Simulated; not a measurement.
# Ca₂Sn: density of states around the gap, and what it means for S

Ca₂Sn (space group Fm3̄m, No. 225), a = 7.470 Å. The bands were computed in the unnamed code with PBEsol on 14 × 14 × 14 k-points. The curves assume rigid bands and one relaxation time τ for all carriers. The cell was relaxed with the same functional.

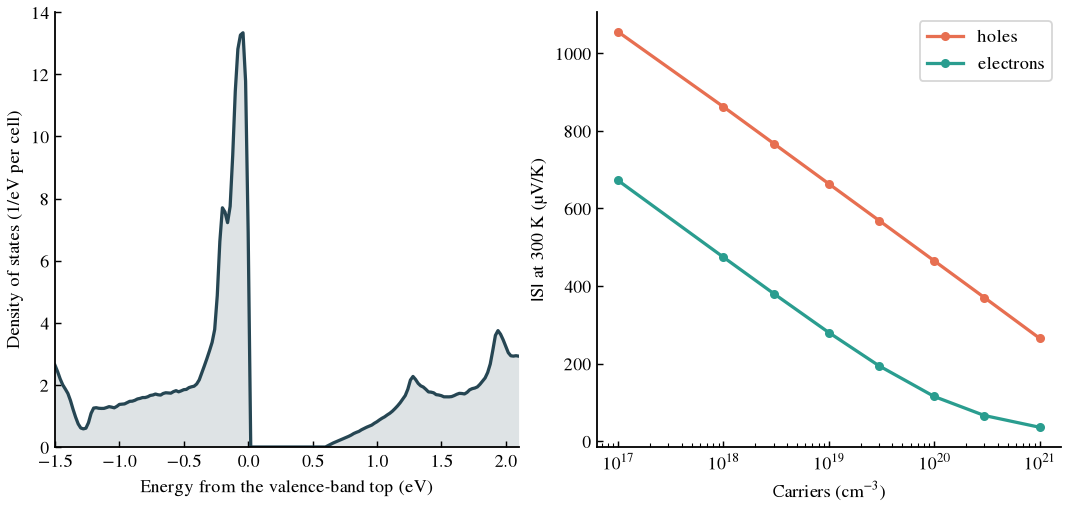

The computed gap is 0.61 eV; gaps from PBEsol are as a rule too small. Within 0.3 eV of the edges of the gap the cell has 2.6 states below and 0.096 above, both spins counted. Where an edge holds more states, the same number of carriers leaves the Fermi level further out of the band, so |S| is larger for holes: 465 against 115 µV/K for electrons at 10²⁰ cm⁻³. The bands have no spin–orbit coupling, which in a crystal with Sn shifts and splits the band edges somewhat. The run says nothing on whether this crystal structure is the stable one.

Wall times in the study that this comes from, which may hold more runs than are used here (unnamed code, PBEsol, Ca2Sn, 3 atoms, cutoff 420 eV), all on 2 threads of Arm Neoverse V2, shared host:

| run | k-mesh | dense mesh | runs | wall time |
| --- | --- | --- | --- | --- |
| SCF | 4×4×4 | – | 1 | 0.66 s |
| cell relaxation | 6×6×6 | – | 2 | 2.2 to 4.2 s each |
| SCF, dense-mesh levels and bands, from a saved state | 6×6×6 | 14×14×14 | 1 | 5.9 s |
| SCF and states at listed k-points, from a saved state | 6×6×6 | – | 3 | 1.7 to 7 s each |
